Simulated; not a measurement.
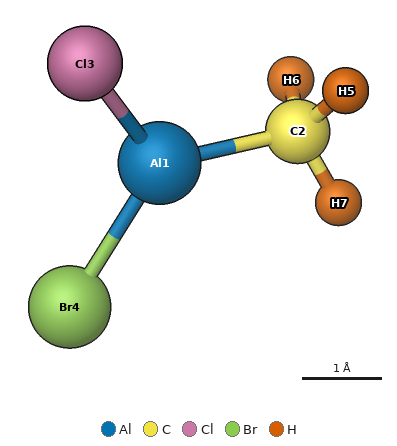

The input geometry (ball-and-stick view, seen at a tilt; atoms are numbered from 1 in the order of the input). Sticks mark near contacts. Bond lengths as drawn: Al–Br 2.25 Å, Al–C 1.93 Å, Al–Cl 2.09 Å and C–H 1.09 Å.

## Run report: CH3AlBrCl, single-point calculation

CH3AlBrCl, computed with RKS CAM-B3LYP-D4/def2-TZVPP.

The geometry comes from this level: PBE0-D4/def2-TZVP.

The input
```yaml
crystal:
  periodic: [false, false, false]
  atoms:
    - {symbol: Al, position_ang: [-0.660559, 0.124274, 0.526759]}
    - {symbol: C, position_ang: [-0.392936, 0.236949, -1.380427]}
    - {symbol: Cl, position_ang: [-0.883214, 1.839642, 1.701376]}
    - {symbol: Br, position_ang: [-0.778754, -1.849786, 1.598706]}
    - {symbol: H, position_ang: [0.174242, 1.131605, -1.646782]}
    - {symbol: H, position_ang: [-1.360704, 0.298641, -1.888264]}
    - {symbol: H, position_ang: [0.126332, -0.643686, -1.763550]}
basis:
  gaussian: {orbitals: def2-TZVPP}
hamiltonian: {xc: {name: CAM-B3LYP}, dispersion: d4}
```

Hardware: 8 threads of Arm Neoverse V1, 23 GiB of memory available, shared host.

Launched with:
```bash
dft run in.yaml --threads 8 --pin off --events-out ev --progress --plain --max-ram 19148MiB
```

What the program printed
```
Functional definition: CAM-B3LYP
  name "CAM-B3LYP"
  cite "Yanai, Tew & Handy, Chem. Phys. Lett. 393, 51 (2004) doi:10.1016/j.cplett.2004.06.011"
  cite "Iikura, Tsuneda, Yanai & Hirao, J. Chem. Phys. 115, 3540 (2001) doi:10.1063/1.1383587"
  cite "Becke, Phys. Rev. A 38, 3098 (1988) doi:10.1103/PhysRevA.38.3098"
  cite "Lee, Yang & Parr, Phys. Rev. B 37, 785 (1988) doi:10.1103/PhysRevB.37.785"
  cite "Vosko, Wilk & Nusair, Can. J. Phys. 58, 1200 (1980) doi:10.1139/p80-159"
  parameter alpha = 0.19
  parameter beta = 0.46
  parameter omega = 0.33/bohr
  parameter ac = 0.81
  # Exact exchange under (alpha + beta erf(omega r))/r, Becke's under what is left of 1/r.
  exchange = (1 - alpha - beta)*b88_x + beta*b88_x_sr(omega) + alpha*exact_x + beta*exact_x_lr(omega)
  correlation = (1 - ac)*vwn5_c + ac*lyp_c
1371 factors; their error is unknown
280 factors; integrals over basis functions are off by at most 1.5e-5 eV
mean field evaluation 1: about -90255.3082 eV, gradient 4.7e1 eV
mean field evaluation 2: about -90255.8158 eV, gradient 4.2e1 eV
mean field evaluation 4: about -90260.0668 eV, gradient 1.2e0 eV
mean field evaluation 8: about -90260.4183 eV, gradient 7.7e-2 eV
mean field -90260.41835685 eV, -3317.0091939053 hartree, gradient 4.3e-5 eV, S^2 0.000000; 0 other end points of the search recorded, 0 dependent functions left out
reference -90260.41848840 eV, -3317.0091987396 hartree; 37, 37 occupied and 168, 168 virtual orbitals, 1371 factors
Total energy: -90260.56816127 eV, -3317.0146991161 hartree
```

Summary

| quantity | value |
| --- | --- |
| outcome | converged |
| total energy | −90260.5682 eV |
| mean-field energy | −90260.4185 eV |
| dispersion energy | −0.1497 eV |
| SCF solution under orbital rotations | stable |
| wall time | 1.4 s (CPU time 9.6 s) |
| peak memory | 0.56 GiB |
